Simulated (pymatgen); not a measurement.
# X-ray and neutron powder patterns of MgF₂

MgF₂ (space group Imma, No. 74), a = 3.916 Å, b = 6.597 Å and c = 8.576 Å (computed by DFT). Both patterns were computed from this one structure by kinematic theory, for Cu Kα radiation (1.5418 Å) and neutrons of 1.622 Å (nuclear scattering alone). The axis Q = 4π sin θ/λ doesn’t depend on the wavelength, so lines of the same planes stand at the same place.

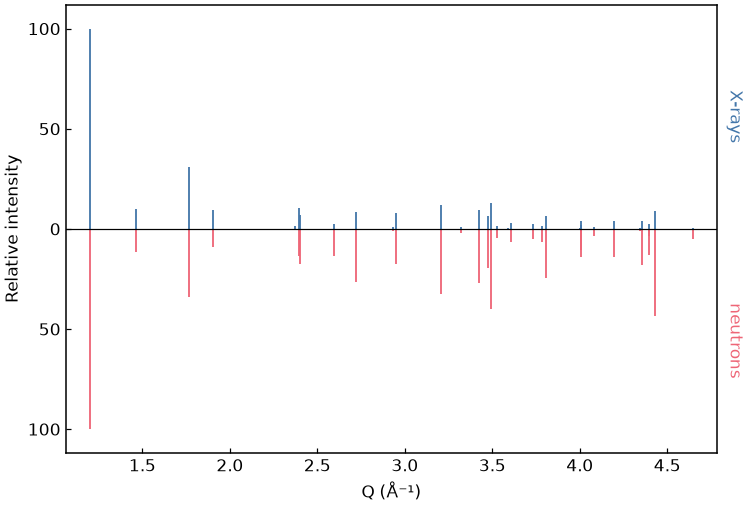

(011), at d = 5.229 Å, is the strongest line with both in the range shown. (125) goes from 9 % with X-rays to 43 % with neutrons. X-rays scatter from electrons, so Mg with 12 of them outweighs F with 9, and the atoms' scattering falls off towards high Q. Neutrons scatter from nuclei, without such a fall-off, and with scattering lengths that have nothing to do with the number of electrons: 5.4 fm for Mg and 5.7 fm for F. Both patterns are scaled to their strongest line in the range shown; lines under about 1 % are missing. MgF₂ normally takes another structure (P4₂/mnm).

What the underlying runs cost (pymatgen, MgF2), all on 1 thread of Arm Neoverse V1, shared host:

| run | wall time |
| --- | --- |
| X-ray powder pattern | 1.4 s |
| neutron powder pattern | 1.5 s |
